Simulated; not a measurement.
# How the atoms sit in CaSb₂

CaSb₂ in the monoclinic space group P2₁/m, a = 4.593 Å, b = 4.235 Å, c = 8.666 Å and β = 105.4°. This is the relaxed structure, by PBEsol.

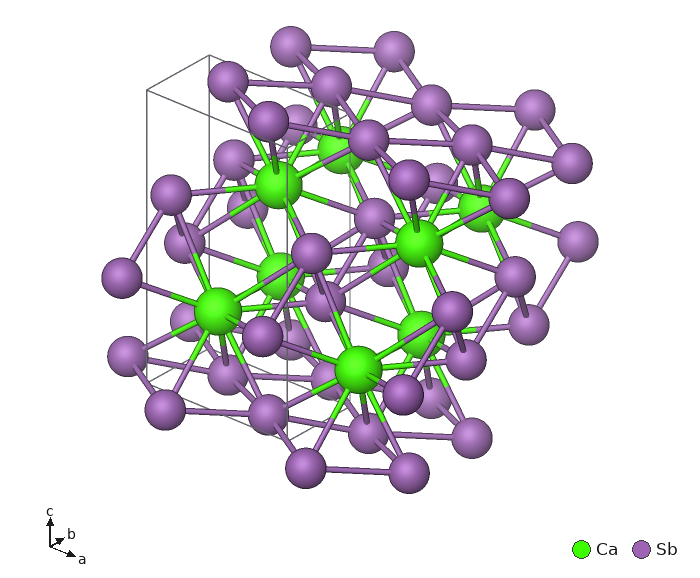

The frame is the conventional cell. Atoms beyond the cell are drawn where they complete the neighbours of those inside.

Around each Ca lie ten Sb, eight at 3.20–3.32 Å and two at 3.59–3.60 Å. Taken together, the bonds run through the whole crystal in three dimensions.

The conventional cell holds 2 formula units in 162.5 Å³, which makes a density of 5.79 g/cm³.

Cost of the run (cell relaxation, PBEsol, CaSb2, 6 atoms, k-mesh 8×8×4, cutoff 1088.5 eV): 11 min of wall time on 4 threads of Arm Neoverse V1, shared host.
